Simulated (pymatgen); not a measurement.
# X-ray and neutron powder patterns of MgNiGe

MgNiGe (space group Pnma, No. 62), a = 6.474 Å, b = 4.072 Å and c = 6.943 Å. Both patterns were computed from this one structure by kinematic theory, for Co Kα radiation (1.7903 Å) and neutrons of 1 Å (nuclear scattering alone). The axis Q = 4π sin θ/λ doesn’t depend on the wavelength, so lines of the same planes stand at the same place.

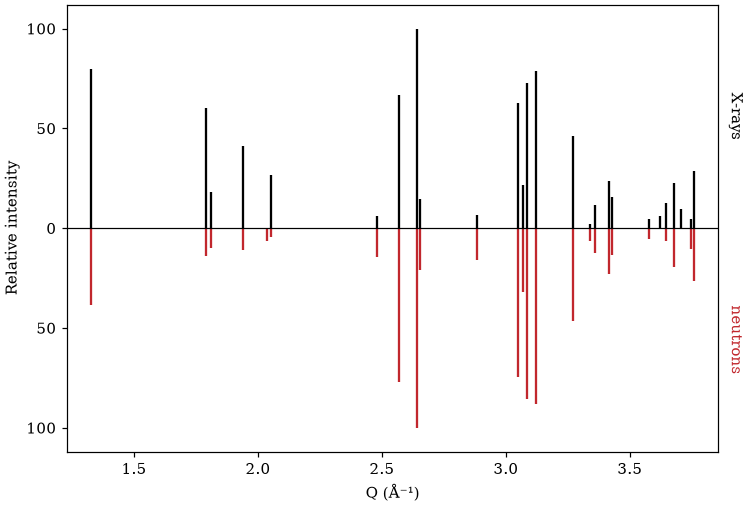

(211), at d = 2.380 Å, is the strongest line with both in the range shown. (011) goes from 60 % with X-rays to 14 % with neutrons. X-rays scatter from electrons, so Ge with 32 of them outweighs Mg with 12, and the atoms' scattering falls off towards high Q. Neutrons scatter from nuclei, without such a fall-off, and with scattering lengths that have nothing to do with the number of electrons: 8.2 fm for Ge, 10.3 fm for Ni and 5.4 fm for Mg. Both patterns are scaled to their strongest line in the range shown, and some weak lines are left out.

Wall times of the underlying runs (pymatgen, MgNiGe), all on 1 thread of Arm Neoverse V1, shared host:

| run | wall time |
| --- | --- |
| X-ray powder pattern | 1.6 s |
| neutron powder pattern | 1.5 s |
